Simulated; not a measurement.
**CH4O (triplet): one geometry, many settings at distance O1–H3 along a hydrogen transfer = 1.001 Å**

What do other methods and options give for CH4O (triplet) at this geometry, and how long do they take?

Program: an electronic-structure code, Gaussian basis. Level of theory: the settings change from run to run. These are calculated values, not measurements.

9 further runs of the same task are left out: 7 that didn't finish, 2 set aside as unsound or not needed.

## 1. The geometry

The geometry derives from fragments relaxed apart (PBE0/def2-TZVP) and kept rigid, so it is no stationary point. A hydrogen atom is moved between rigid fragments.

6 atoms, charge 0, spin multiplicity 3.

Atoms are counted from 1 here; the program's logs count them from 0.

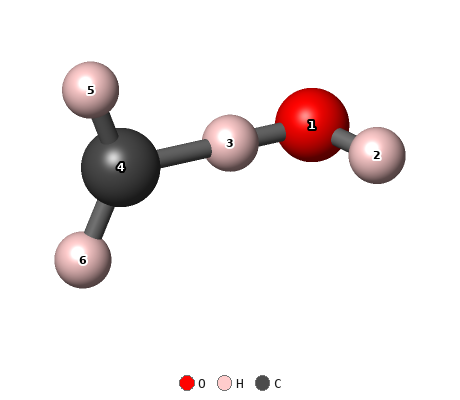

The geometry (oxygen red, hydrogen pink, carbon dark grey); atoms are numbered from 1 in the order of the file.

## 2. CISD/6-31G

The input, in.yaml:

```yaml
crystal:
  periodic: [false, false, false]
  atoms:
    - {symbol: O, position_ang: [-1.073638, -0.029147, 0.000000]}
    - {symbol: H, position_ang: [-1.322947, 0.897428, 0.000000]}
    - {symbol: H, position_ang: [-0.072638, -0.029147, 0.000000]}
    - {symbol: C, position_ang: [1.265362, -0.029147, 0.000000]}
    - {symbol: H, position_ang: [1.679831, -0.029147, 0.996161]}
    - {symbol: H, position_ang: [1.679830, -0.029147, -0.996161]}
basis:
  gaussian: {orbitals: 6-31G}
magnetization: {spin_polarized: false, initial_magnetization: 2}
correlation: {active_space: {ras: {orbitals: [6, 2, 16], electrons: 14, max_holes: 2, max_particles: 2}, fixed_orbitals: true}}
output: {forces: true}
```

The run is started by

```console
dft run in.yaml --threads 1 --pin off --events-out ev --progress --plain --max-ram 2393MiB
```

Log:

```text
Functional definition: HF
  name "HF"
  cite "Fock, Z. Phys. 61, 126 (1930) doi:10.1007/BF01340294"
  parent pbe
  exchange = exact_x
  correlation = 0
330 factors; integrals over basis functions are off by at most 2.9e-4 eV
mean field evaluation 1: about -3123.1064 eV, gradient 2.9e1 eV
mean field evaluation 2: about -3123.1072 eV, gradient 2.9e1 eV
mean field evaluation 4: about -3125.2046 eV, gradient 3.0e0 eV
mean field evaluation 8: about -3125.2604 eV, gradient 8.2e-2 eV
mean field evaluation 16: about -3122.1045 eV, gradient 2.7e0 eV
mean field evaluation 32: about -3122.1360 eV, gradient 6.7e-4 eV
mean field -3125.26048824 eV, -114.8512045650 hartree, gradient 2.0e-6 eV, S^2 2.000000; 3 other end points of the search recorded, 0 dependent functions left out
reference -3125.26048824 eV, -114.8512045650 hartree; 10, 8 occupied and 16, 18 virtual orbitals, 330 factors
state -3130.81938726 eV, -115.0554903363 hartree
the calculation of the forces begins
Total energy: -3130.81938726 eV, -115.0554903363 hartree
Atom 0 at    -1.073638    -0.029147     0.000000 Å, force    -1.905722    -0.388626    -0.000000 eV/Å
Atom 1 at    -1.322947     0.897428     0.000000 Å, force    -0.574571     0.819588     0.000000 eV/Å
Atom 2 at    -0.072638    -0.029147     0.000000 Å, force    -0.265122    -0.526848    -0.000000 eV/Å
Atom 3 at     1.265362    -0.029147     0.000000 Å, force     2.080329     0.156093    -0.000000 eV/Å
Atom 4 at     1.679831    -0.029147     0.996161 Å, force     0.332543    -0.030103     0.024677 eV/Å
Atom 5 at     1.679830    -0.029147    -0.996161 Å, force     0.332543    -0.030103    -0.024677 eV/Å
Dipole moment:     0.411232     0.398390     0.000000 e Å
```

Wall time 1.2 s (1 thread of Intel Xeon Platinum 8488C, shared host).

From the report: 41,592 determinants.

## 3. CISD/def2-SVP

Edit in.yaml of step 2 so:

```diff
@@ -10,5 +10,5 @@
 basis:
-  gaussian: {orbitals: 6-31G}
+  gaussian: {orbitals: def2-SVP}
 magnetization: {spin_polarized: false, initial_magnetization: 2}
-correlation: {active_space: {ras: {orbitals: [6, 2, 16], electrons: 14, max_holes: 2, max_particles: 2}, fixed_orbitals: true}}
-output: {forces: true}
+correlation: {active_space: {ras: {orbitals: [6, 2, 38], electrons: 14, max_holes: 2, max_particles: 2}, fixed_orbitals: true}}
+accuracy: high
```

Launched as before.

Log:

```text
Functional definition: HF
  name "HF"
  cite "Fock, Z. Phys. 61, 126 (1930) doi:10.1007/BF01340294"
  parent pbe
  exchange = exact_x
  correlation = 0
1023 factors; integrals over basis functions are off by at most 3.4e-9 eV
mean field evaluation 1: about -3121.8280 eV, gradient 3.0e1 eV
mean field evaluation 2: about -3121.8289 eV, gradient 3.0e1 eV
mean field evaluation 4: about -3123.9984 eV, gradient 3.4e0 eV
mean field evaluation 8: about -3124.0687 eV, gradient 1.0e-1 eV
mean field -3124.06878653 eV, -114.8074103353 hartree, gradient 1.7e-8 eV, S^2 2.000000; 0 other end points of the search recorded, 0 dependent functions left out
reference -3124.06878653 eV, -114.8074103353 hartree; 10, 8 occupied and 38, 40 virtual orbitals, 1023 factors
state -3132.73507928 eV, -115.1258907194 hartree
Total energy: -3132.73507928 eV, -115.1258907194 hartree
```

It took 3.9 s on 1 thread of Intel Xeon Platinum 8488C, shared host.

From the report: 226,818 determinants.

## 4. CASCI(4,3)/STO-3G

Edit in.yaml of step 3 so:

```diff
@@ -10,5 +10,5 @@
 basis:
-  gaussian: {orbitals: def2-SVP}
+  gaussian: {orbitals: STO-3G}
 magnetization: {spin_polarized: false, initial_magnetization: 2}
-correlation: {active_space: {ras: {orbitals: [6, 2, 38], electrons: 14, max_holes: 2, max_particles: 2}, fixed_orbitals: true}}
-accuracy: high
+correlation: {active_space: {window: {electrons: 4, orbitals: 3}, fixed_orbitals: true, states: [{multiplicity: 3, weights: [1, 1]}], root: 0}}
+output: {forces: true}
```

Launched as before.

Log, cut to the lines that bear on the results:

```text
Functional definition: HF
  name "HF"
  cite "Fock, Z. Phys. 61, 126 (1930) doi:10.1007/BF01340294"
  parent pbe
[...]
221 factors; integrals over basis functions are off by at most 3.7e-8 eV
[...]
mean field -3084.64690522 eV, -113.3586829179 hartree, gradient 1.3e-6 eV, S^2 2.000000; 3 other end points of the search recorded, 0 dependent functions left out
reference -3084.64690522 eV, -113.3586829179 hartree; 10, 8 occupied and 4, 6 virtual orbitals, 221 factors
state -3084.64690522 eV, -113.3586829179 hartree
state -3078.56682502 eV, -113.1352440919 hartree
[...]
Total energy: -3084.64690522 eV, -113.3586829179 hartree
Atom 0 at    -1.073638    -0.029147     0.000000 Å, force    -2.730395    -2.529458     0.000000 eV/Å
Atom 1 at    -1.322947     0.897428     0.000000 Å, force    -0.010158     2.107119    -0.000000 eV/Å
Atom 2 at    -0.072638    -0.029147     0.000000 Å, force    -0.125002     0.344623    -0.000000 eV/Å
Atom 3 at     1.265362    -0.029147     0.000000 Å, force     1.401803     0.103852    -0.000000 eV/Å
Atom 4 at     1.679831    -0.029147     0.996161 Å, force     0.731875    -0.013068    -0.293893 eV/Å
Atom 5 at     1.679830    -0.029147    -0.996161 Å, force     0.731875    -0.013068     0.293893 eV/Å
Dipole moment:     0.296063     0.262748    -0.000000 e Å
```

Run time: 0.15 s. Hardware: 1 thread of Intel Xeon Platinum 8488C, shared host.

From the report: 5 determinants; active occupations (of the averaged states) 1.50, 1.50, 1.00. With so small a space the active step adds no correlation: the energy is the mean field's.

## 5. BCCD(T) on UHF/cc-pVDZ

Edit in.yaml of step 4 so:

```diff
@@ -10,5 +10,4 @@
 basis:
-  gaussian: {orbitals: STO-3G}
-magnetization: {spin_polarized: false, initial_magnetization: 2}
-correlation: {active_space: {window: {electrons: 4, orbitals: 3}, fixed_orbitals: true, states: [{multiplicity: 3, weights: [1, 1]}], root: 0}}
-output: {forces: true}
+  gaussian: {orbitals: cc-pVDZ}
+magnetization: {spin_polarized: true, initial_magnetization: 2}
+correlation: {method: bccd_t, electrons: outside_noble_gas, diis_vectors: 12}
```

Launched as before.

Log, cut to the lines that bear on the results:

```text
Functional definition: HF
  name "HF"
  cite "Fock, Z. Phys. 61, 126 (1930) doi:10.1007/BF01340294"
  parent pbe
[...]
432 factors; integrals over basis functions are off by at most 1.5e-3 eV
[...]
mean field -3127.03275508 eV, -114.9163341703 hartree, gradient 3.0e-6 eV, S^2 2.028191; 1 other end points of the search recorded, 0 dependent functions left out
determinant -3127.03275508 eV, -114.9163341703 hartree, with singles and doubles -3136.21006321 eV, -115.2535940235 hartree
determinant -3123.78658868 eV, -114.7970397553 hartree, with singles and doubles -3132.66853893 eV, -115.1234454066 hartree
2 core orbitals not correlated: weight in the atoms' cores, before any rotation towards them, 1.000 or more for the frozen orbitals, at most 0.000 for the correlated occupied ones
reference -3127.03275508 eV, -114.9163341703 hartree; 8, 6 occupied and 38, 40 virtual orbitals, 432 factors
second order -8.38028154 eV of doubles, -0.00000000 eV of singles
cycle   1  -9.16606542 eV  change    1.1e-2 eV  update   4.6e-3
[...]
cycle   8  -9.16652568 eV  change    5.8e-6 eV  update   6.8e-6
perturbative correction -0.18614305 eV, -0.0068406310 hartree
Total energy: -3136.38542381 eV, -115.2600384067 hartree
```

Run time: 2.5 s. Hardware: 1 thread of Intel Xeon Platinum 8488C, shared host.

From the report: ⟨S²⟩ of the determinant 2.028 (pure triplet: 2.00); correlation -9.3527 eV; largest double amplitude 0.04.

## 6. The runs in one table

Where basis and cores are those of an earlier UCCSDT(Q)/cc-pVDZ run (-3136.4206 eV), and the state is the same kind, the miss against it is given.

```tsv
level	correlated	functions	energy (eV)	from UCCSDT(Q) (meV)	time
CISD/6-31G	outside noble gas	26	-3130.8194		1.2 s
CISD/def2-SVP	outside noble gas	48	-3132.7351		3.9 s
CASCI(4,3)/STO-3G (lowest root of an average)		14	-3084.6469		0.15 s
BCCD(T) on UHF/cc-pVDZ	outside noble gas	48	-3136.3854	35.2	2.5 s
```

## 7. Summary of results

| quantity | value |
| --- | --- |
| runs | 4 |
| quickest | CASCI(4,3)/STO-3G (lowest root of an average), 0.15 s |
| slowest | CISD/def2-SVP, 3.9 s |

Total energies in different bases, with other cores or another treatment of relativity can't be set against each other. CISD/def2-SVP took 26 times as long as CASCI(4,3)/STO-3G (lowest root of an average); the jobs differ in more than the method.
